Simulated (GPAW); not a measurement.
Consider Na on a Li site in Li2ZrN2.

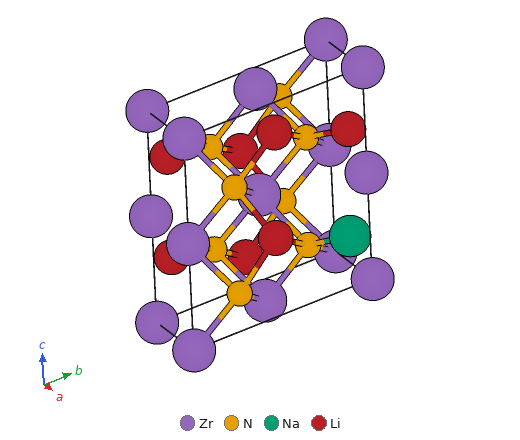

The structure (zirconium purple, nitrogen orange, sodium teal, lithium red). Bonds to atoms that aren't drawn are left out. Some periodic images of atoms are drawn too.

```
Zr N Na Li
1.0
    -1.63915    2.83910    5.43381
     1.63915   -2.83910    5.43381
     6.55661    0.00000    0.00000
Zr N Na Li
4 8 1 7
Cartesian
  6.5448 -0.0007 0.0272
  6.5512 -0.0132 5.4619
  3.2903 0.0038 10.8393
  3.2770 -0.0031 5.4216
  1.6205 -0.9590 6.5201
  -0.0004 1.8902 6.6475
  4.9379 -0.9577 6.6657
  3.2796 1.9131 6.6653
  1.6973 0.9306 4.2525
  3.2945 -1.8383 4.2527
  4.8686 0.9157 4.2598
  6.5459 -1.9014 4.2171
  1.6349 -0.9519 8.6450
  1.6341 -0.9507 3.3823
  4.9253 -0.9470 8.8079
  4.9227 -0.9425 3.3731
  1.7301 0.8985 2.0568
  1.6440 1.0460 7.4926
  4.8353 0.8965 2.0730
  4.9103 0.9406 7.5313
```

Absorber: atom 13, with 1 N at 2.12 Å and 3 N at 2.21 Å (distorted tetrahedral; the defect atom itself). Method: GPAW, PBE, excited-electron core hole (neutral cell), 20-atom cell with 6.3 Å between holes, 4×4×3 k points, dipole transitions, Gaussian full width 0.9 eV up to 4 eV, rising linearly to 3.5 eV at 25 eV.

Question: What does the Na K edge look like?

Main maxima up to 24 eV above the zero (height): 3.7 eV (1.07), 6.0 eV (1.41), 9.5 eV (1.32), 12.0 eV (1.00) and 15.9 eV (1.52). A K edge sees empty p states on the absorber. The total-energy difference is 1081.31 eV. One term is added: -12.02 eV, since the hole is spin-paired here and a spin-polarised one costs that much less in the free atom (computed apart). The photon energy is then 1069.29 eV. The tabulated edge of the element is 1070.8 eV. The functional leaves an error of a few eV in such absolute values.

The Na K spectrum (energy from the bottom of the conduction band, which holds the excited electron; intensity scaled to a mean of 1 over the first 20 eV):

```
E (eV)  isotropic  ε ∥ x  ε ∥ y  ε ∥ z
  -2.0       0.00   0.00   0.00   0.00
  -0.5       0.02   0.01   0.01   0.03
   1.0       0.32   0.26   0.28   0.42
   2.5       0.62   0.67   0.69   0.50
   4.0       0.98   1.36   1.34   0.24
   5.5       1.26   1.26   1.26   1.27
   7.0       1.10   1.14   1.06   1.11
   8.5       1.22   1.25   1.29   1.11
  10.0       1.24   1.45   1.46   0.82
  11.5       0.99   1.02   1.06   0.89
  13.0       0.98   0.88   0.87   1.19
  14.5       1.26   1.06   1.09   1.63
  16.0       1.52   1.30   1.28   1.98
  17.5       1.09   0.92   0.89   1.47
  19.0       0.71   0.67   0.66   0.79
  20.5       0.64   0.63   0.64   0.65
  22.0       0.66   0.68   0.68   0.60
  23.5       0.66   0.69   0.69   0.61
  25.0       0.64   0.65   0.66   0.60
  26.5       0.65   0.67   0.70   0.58
```

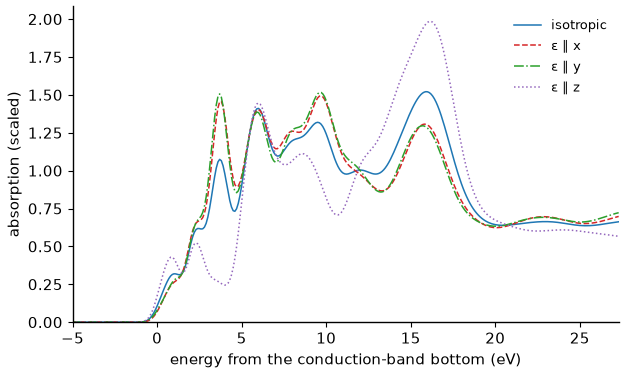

The Na K edge.

In so small a cell the defects form an ordered array, and no site is far from one. The holes are only 6.3 Å apart, so the shape is probably not converged with cell size; no larger cell was run here. The mesh is coarse (0.37 Å⁻¹ between points), so small maxima may be mesh ripples. Lifetime broadening is put in by hand, and intensities beyond about 20 eV depend on it and on the partial waves; weight that the partial waves miss at high energy is lost.

Measured cost of the runs behind these results (GPAW, PBE, NaLi7Zr4N8, 20 atoms, cutoff 450 eV), all on 4 MPI ranks of Arm Neoverse V1, shared host:

| run | k-mesh | spectrum's k-mesh | empty bands | core hole | wall time |
| --- | --- | --- | --- | --- | --- |
| SCF | 4×4×3 | – | – | – | 73 s |
| core-level spectrum | 3×3×3 | 4×4×3 | 116 | XCH | 2.6 min |

[Banner, clock and machine lines of the logs are left out without a mark of their own.]

[Logs are printed without paths, hosts, clocks, repeated set-up lines and the standing remarks that a program may print on its own settings, such as how far it seeks lower states.]

[Hosts, paths, dates, database ids (printed as entryN), source tags and the programs' standing remarks are cut or masked in the printed files.]

[Lists of maxima count a maximum above −3 eV only where it reaches 4 % of the highest in the window and stands out from its surroundings by 2 % of it (1.5 % where it reaches 55 %); shoulders and weaker maxima are passed over, and of the rest the first, up to two pre-edge ones and the few strongest are named.]
